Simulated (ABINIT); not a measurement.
# Positron calculation, with input and output: IrPt (part 1 of 2)

- system: IrPt (R-3m, 2 atoms in the cell)
- method: Kohn-Sham DFT of a periodic cell, LDA, JTH PAW LDA v2.0, no spin polarisation (ABINIT 10.8.3)

The structure derives from a Materials Project entry.

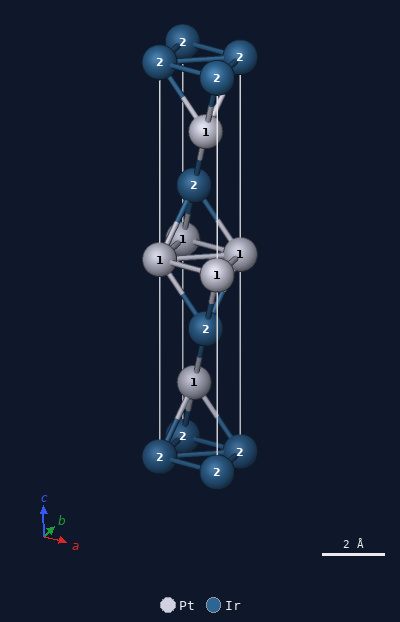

*The input geometry (ball-and-stick view of the cell 3 times as large as that of the calculation, set on its symmetry axes, seen slightly off an axis; atoms are numbered from 1 in the order of the input). An atom can appear more than once, as a periodic image.*

## The input
```
# Datasets
ndtset 2

# Pseudopotentials
pp_dirpath "./"
pseudos "Pt.LDA_PW-JTH.xml, Ir.LDA_PW-JTH.xml"

# Structure
structure "poscar:POSCAR"
natom 2
chkprim 0
chksymtnons 0
tolsym 1.0e-6

# Plane-wave basis
ecut 435.382180 eV
pawecutdg 32.0
ecutsm 0.5

# Exchange and correlation
ixc 7

# SCF cycle
nstep 80

# Output
iomode 3
prteig 0
prtebands 0
prtwf 0

# Dataset 1: electrons
kptopt1 1
ngkpt1 8 8 8
nshiftk1 1
shiftk1 0.0 0.0 0.0
nband1 17
occopt1 4
tsmear1 0.00367493
tolvrs1 1.0e-10
prtden1 1

# Dataset 2: positron in the electrons' density
positron2 1
ixcpositron2 11
getden2 1
kptopt2 0
nkpt2 1
kpt2 0.0 0.0 0.0
nband2 1
occopt2 2
occ2 1.0
posocc2 1.0
toldfe2 1.0e-7
nline2 10
nnsclo2 2
optforces2 0
optstress2 0
prtden2 0
```

## File POSCAR
```
IrPt
1.0
    1.3613772900      0.7859915400      4.4549248400
   -1.3613772900      0.7859915400      4.4549248400
    0.0000000000     -1.5719830900      4.4549248400
Pt Ir
1 1
Direct
    0.5000000000      0.5000000000      0.5000000000  Pt
    0.0000000000      0.0000000000      0.0000000000  Ir
```

Machine: 1 thread of Arm Neoverse V2, 24 GiB of memory available, shared host.

Run as:
```bash
abinit run.abi > log 2>&1
```

## What the program printed
```
.Version 10.8.3 of ABINIT
 DATASET    1 : space group R-3 m (#166); Bravais hR (rhombohedral)
================================================================================
 Values of the parameters that define the memory need for DATASET  1.
     intxc =       0    ionmov =       0      iscf =      17    lmnmax =      18
     lnmax =       6     mgfft =      36  mpssoang =       3    mqgrid =    3001
     natom =       2  nloc_mem =       2    nspden =       1   nspinor =       1
    nsppol =       1      nsym =      12    n1xccc =       1    ntypat =       2
    occopt =       4   xclevel =       1
       mpw =         600          nfft =       46656          nkpt =          65
 PAW method is used; the additional fine FFT grid is defined by:
   mgfftf=        48    nfftf =    110592
================================================================================
================================================================================

 DATASET    2 : space group R-3 m (#166); Bravais hR (rhombohedral)
================================================================================
 Values of the parameters that define the memory need for DATASET  2.
     intxc =       0    ionmov =       0      iscf =      17    lmnmax =      18
     lnmax =       6     mgfft =      36  mpssoang =       3    mqgrid =    3001
     natom =       2  nloc_mem =       2    nspden =       1   nspinor =       1
    nsppol =       1      nsym =      12    n1xccc =       1    ntypat =       2
    occopt =       2   xclevel =       1
       mpw =         296          nfft =       46656          nkpt =           1
 PAW method is used; the additional fine FFT grid is defined by:
   mgfftf=        48    nfftf =    110592
================================================================================
================================================================================

--------------------------------------------------------------------------------
------------- Echo of variables that govern the present computation ------------
--------------------------------------------------------------------------------
 -outvars: echo values of preprocessed input variables --------
            acell      1.0000000000E+00  1.0000000000E+00  1.0000000000E+00 Bohr
              amu      1.95080000E+02  1.92220000E+02
          chkprim           0
      chksymtnons           0
             ecut      1.60000000E+01 Hartree
           ecutsm      5.00000000E-01 Hartree
           getden1          0
           getden2          1
                       outvar_i_n : Printing only first  50 k-points.
              ixc           7
      ixcpositron1          1
      ixcpositron2         11
           jdtset        1    2
                       outvar_i_n : Printing only first  50 k-points.
           kptopt1          1
           kptopt2          0
         kptrlatt        8    0    0      0    8    0      0    0    8
          kptrlen1     4.11620837E+01
          kptrlen2     3.00000000E+01
            natom           2
            nband1         17
            nband2          1
           ndtset           2
            ngfft          36      36      36
          ngfftdg          48      48      48
             nkpt1         65
             nkpt2          1
            nline1          4
            nline2         10
           nnsclo1          0
           nnsclo2          2
            nstep          80
             nsym          12
           ntypat           2
                       prtocc : prtvol=0, do not print more k-points.
           occopt1          4
           occopt2          2
        optforces1          2
        optforces2          0
        optstress1          1
        optstress2          0
        pawecutdg      3.20000000E+01 Hartree
         positron1          0
         positron2          1
           prtden1          1
           prtden2          0
        prtebands           0
           prteig           0
            prtwf           0
            rprim      2.5726302321E+00  1.4853087479E+00  8.4185878591E+00
                      -2.5726302321E+00  1.4853087479E+00  8.4185878591E+00
                       0.0000000000E+00 -2.9706175147E+00  8.4185878591E+00
           shiftk1     0.00000000E+00  0.00000000E+00  0.00000000E+00
           shiftk2     5.00000000E-01  5.00000000E-01  5.00000000E-01
          spgroup         166
           toldfe1     0.00000000E+00 Hartree
           toldfe2     1.00000000E-07 Hartree
           tolsym      1.00000000E-06
           tolvrs1     1.00000000E-10
           tolvrs2     0.00000000E+00
           tsmear1     3.67493000E-03 Hartree
           tsmear2     1.00000000E-02 Hartree
            typat      1  2
           useylm           1
                       outvars : Printing only first  50 k-points.
           xangst      0.0000000000E+00 -4.9999998678E-09  6.6823872600E+00
                       0.0000000000E+00  0.0000000000E+00  0.0000000000E+00
            xcart      0.0000000000E+00 -9.4486303797E-09  1.2627881789E+01
                       0.0000000000E+00  0.0000000000E+00  0.0000000000E+00
             xred      5.0000000000E-01  5.0000000000E-01  5.0000000000E-01
                       0.0000000000E+00  0.0000000000E+00  0.0000000000E+00
            znucl       78.00000   77.00000

================================================================================

 chkinp: Checking input parameters for consistency, jdtset=   1.

 chkinp: Checking input parameters for consistency, jdtset=   2.

================================================================================
== DATASET  1 ==================================================================

--- !DatasetInfo
iteration_state: {dtset: 1, }
dimensions: {natom: 2, nkpt: 65, mband: 17, nsppol: 1, nspinor: 1, nspden: 1, mpw: 600, }
cutoff_energies: {ecut:  16.0, pawecutdg:  32.0, }
electrons: {nelect:   2.50000000E+01, charge:   0.00000000E+00, occopt:   4.00000000E+00, tsmear:   3.67493000E-03, }
meta: {optdriver: 0, ionmov: 0, optcell: 0, iscf: 17, paral_kgb: 0, }
...

 Exchange-correlation functional for the present dataset will be:
  LDA: Perdew-Wang 92 LSD fit to Ceperley-Alder data - ixc=7
  J.P.Perdew and Y.Wang, PRB 45, 13244 (1992)

 Real(R)+Recip(G) space primitive vectors, cartesian coordinates (Bohr,Bohr^-1):
 R(1)=  2.5726302  1.4853087  8.4185879  G(1)=  0.1943536  0.1122101  0.0395949
 R(2)= -2.5726302  1.4853087  8.4185879  G(2)= -0.1943536  0.1122101  0.0395949
 R(3)=  0.0000000 -2.9706175  8.4185879  G(3)=  0.0000000 -0.2244202  0.0395949
 Unit cell volume ucvol=  1.9301213E+02 bohr^3
 Angles (23,13,12)=  3.34974201E+01  3.34974201E+01  3.34974202E+01 degrees

 Coarse grid specifications (used for wave-functions):

 getcut: wavevector=  0.0000  0.0000  0.0000  ngfft=  36  36  36
         ecut(hartree)=     16.000   => boxcut(ratio)=   2.23953

 getcut : COMMENT -
  Note that boxcut > 2.2 ; recall that boxcut=Gcut(box)/Gcut(sphere) = 2
  is sufficient for exact treatment of convolution.
  Such a large boxcut is a waste : you could raise ecut
  e.g. ecut=   20.061916 Hartrees makes boxcut=2

 Fine grid specifications (used for densities):

 getcut: wavevector=  0.0000  0.0000  0.0000  ngfft=  48  48  48
         ecut(hartree)=     32.000   => boxcut(ratio)=   2.11145

--- Pseudopotential description ------------------------------------------------
- pspini: atom type   1  psp file is ./Pt.LDA_PW-JTH.xml
 Pseudopotential format is: paw10
 basis_size (lnmax)=  6 (lmn_size= 18), orbitals=   0   0   1   1   2   2
 Spheres core radius: rc_sph= 2.51621648
 Shapefunction is SIN type: shapef(r)=[sin(pi*r/rshp)/(pi*r/rshp)]**2
 Radius for shape functions =  2.25451594
 Compensation charge density is not taken into account in XC energy/potential

- pspini: atom type   2  psp file is ./Ir.LDA_PW-JTH.xml
 Pseudopotential format is: paw10
 basis_size (lnmax)=  6 (lmn_size= 18), orbitals=   0   0   1   1   2   2
 Spheres core radius: rc_sph= 2.51065676
 Shapefunction is SIN type: shapef(r)=[sin(pi*r/rshp)/(pi*r/rshp)]**2
 Radius for shape functions =  2.20407242
 Compensation charge density is not taken into account in XC energy/potential

   1.62143984E+03                                ecore*ucvol(ha*bohr**3)
--------------------------------------------------------------------------------

================================================================================

--- !BeginCycle
iteration_state: {dtset: 1, }
solver: {iscf: 17, nstep: 80, nline: 4, wfoptalg: 10, }
tolerances: {tolvrs: 1.00E-10, }
...

     iter   Etot(hartree)      deltaE(h)  residm     nres2
 ETOT  1  -103.56116492902    -1.036E+02 8.898E+00 3.550E+01
 ETOT  2  -104.65006257430    -1.089E+00 1.022E-01 6.986E+01
 ETOT  3  -104.52879368166     1.213E-01 1.330E-01 4.889E+00
 ETOT  4  -104.53789659634    -9.103E-03 4.181E-02 1.659E+00
 ETOT  5  -104.53699164219     9.050E-04 2.508E-02 1.031E+00
 ETOT  6  -104.53684355540     1.481E-04 1.613E-02 8.820E-02
 ETOT  7  -104.53718659897    -3.430E-04 1.100E-02 5.000E-02
 ETOT  8  -104.53724687158    -6.027E-05 3.812E-03 1.919E-02
 ETOT  9  -104.53723419038     1.268E-05 2.501E-03 3.631E-03
 ETOT 10  -104.53723457867    -3.883E-07 1.543E-03 6.082E-04
 ETOT 11  -104.53723502790    -4.492E-07 8.711E-04 1.856E-04
 ETOT 12  -104.53723496211     6.579E-08 1.019E-03 1.912E-04
 ETOT 13  -104.53723501994    -5.783E-08 4.874E-04 1.693E-04
 ETOT 14  -104.53723487795     1.420E-07 5.002E-04 6.243E-06
 ETOT 15  -104.53723488648    -8.533E-09 2.375E-04 2.805E-06
 ETOT 16  -104.53723488371     2.772E-09 3.875E-04 3.222E-07
 ETOT 17  -104.53723488474    -1.033E-09 3.101E-04 2.600E-07
 ETOT 18  -104.53723488460     1.382E-10 4.672E-04 8.149E-08
 ETOT 19  -104.53723488456     4.620E-11 3.771E-04 2.122E-09
 ETOT 20  -104.53723488457    -1.354E-11 5.165E-04 2.399E-10
 ETOT 21  -104.53723488457    -1.819E-12 4.258E-04 8.504E-11

 At SCF step   21       nres2   =  8.50E-11 < tolvrs=  1.00E-10 =>converged.

 Cartesian components of stress tensor (hartree/bohr^3)
  sigma(1 1)=  4.12242511E-06  sigma(3 2)=  3.25695025E-11
  sigma(2 2)=  4.12259311E-06  sigma(3 1)=  0.00000000E+00
  sigma(3 3)=  1.74469892E-06  sigma(2 1)=  0.00000000E+00

--- !ResultsGS
iteration_state: {dtset: 1, }
comment   : Summary of ground state results
lattice_vectors:
- [  2.5726302,   1.4853087,   8.4185879, ]
- [ -2.5726302,   1.4853087,   8.4185879, ]
- [  0.0000000,  -2.9706175,   8.4185879, ]
lattice_lengths: [   8.92733,    8.92733,    8.92733, ]
lattice_angles: [ 33.497,  33.497,  33.497, ] # degrees, (23, 13, 12)
lattice_volume:   1.9301213E+02
convergence: {deltae: -1.819E-12, res2:  8.504E-11, residm:  4.258E-04, diffor: null, }
etotal    :  -1.04537235E+02
entropy   :   0.00000000E+00
fermie    :   4.64221155E-01
cartesian_stress_tensor: # hartree/bohr^3
- [  4.12242511E-06,   0.00000000E+00,   0.00000000E+00, ]
- [  0.00000000E+00,   4.12259311E-06,   3.25695025E-11, ]
- [  0.00000000E+00,   3.25695025E-11,   1.74469892E-06, ]
pressure_GPa:  -9.7969E-02
xred      :
- [  5.0000E-01,   5.0000E-01,   5.0000E-01, Pt]
- [  0.0000E+00,   0.0000E+00,   0.0000E+00, Ir]
cartesian_forces: # hartree/bohr
- [ -0.00000000E+00,  -0.00000000E+00,  -0.00000000E+00, ]
- [ -0.00000000E+00,  -0.00000000E+00,  -0.00000000E+00, ]
force_length_stats: {min:   0.00000000E+00, max:   0.00000000E+00, mean:   0.00000000E+00, }
...

 Integrated electronic density in atomic spheres:
 ------------------------------------------------
 Atom  Sphere_radius  Integrated_density
    1        2.51622          8.76659479
    2        2.51066         13.57576192
```

Cost: the ABINIT run behind this (2 atoms in its input) needed 72 s of wall time on one thread of Arm Neoverse V2. The machine was shared with other jobs, which can slow a run.
